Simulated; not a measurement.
# Effective band structure of ZnCu₂SnSe₄

ZnCu₂SnSe₄ (space group I4̄2m, No. 121), a = 5.688 Å and c = 11.338 Å. The primitive cell is four times as large as that of a simpler lattice with two atoms a cell, if the elements that take turns on its sites are counted as one. The map shows how much of each wave vector k of the small cell the states hold. For this picture levels are drawn 200 meV wide (full width at half height); bright means much weight. Calculated with the r²SCAN functional (a plane-wave cutoff of 500 eV and 6 × 6 × 6 k-points). Zero is the Fermi level. Labels are those of the small cell's zone, taken as ideal.

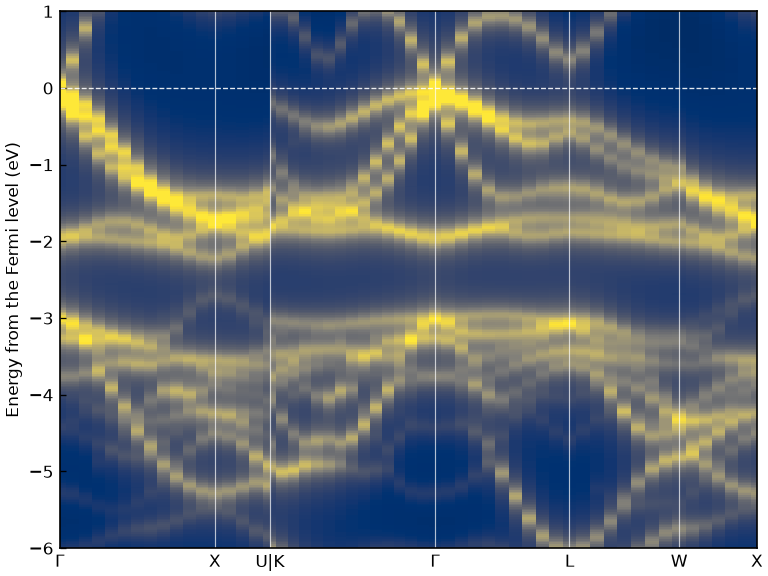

Between −5.0 eV and the Fermi level, 2 % of the weight lies in levels that hold at least 0.8 of a state (levels at one energy counted together), and 59 % in levels under half. Levels that share a state thus hold most of the filled weight in this range. Deeper bands aren't counted, and may be mixed less or more.

**Why are some of the bands faint?** The true cell is four times as large, so four wave vectors of the small cell fold onto one, and the order mixes their states. A state's shares over them add up to one. A state that is faint here has its weight at the others.

Counted by oxidation states this would be a semiconductor: r²SCAN makes gaps too small and may have closed this one, or nearly so. Spin–orbit coupling is left out; with Se and Sn it would split and shift some states.

Run time: 77 s on 4 threads of Intel Xeon Platinum 8488C (Sapphire Rapids), shared host (SCF, states at listed k-points, bands and DOS, r2SCAN, ZnCu2SnSe4, 8 atoms, k-mesh 6×6×6, cutoff 500 eV, dense mesh 10×10×10).
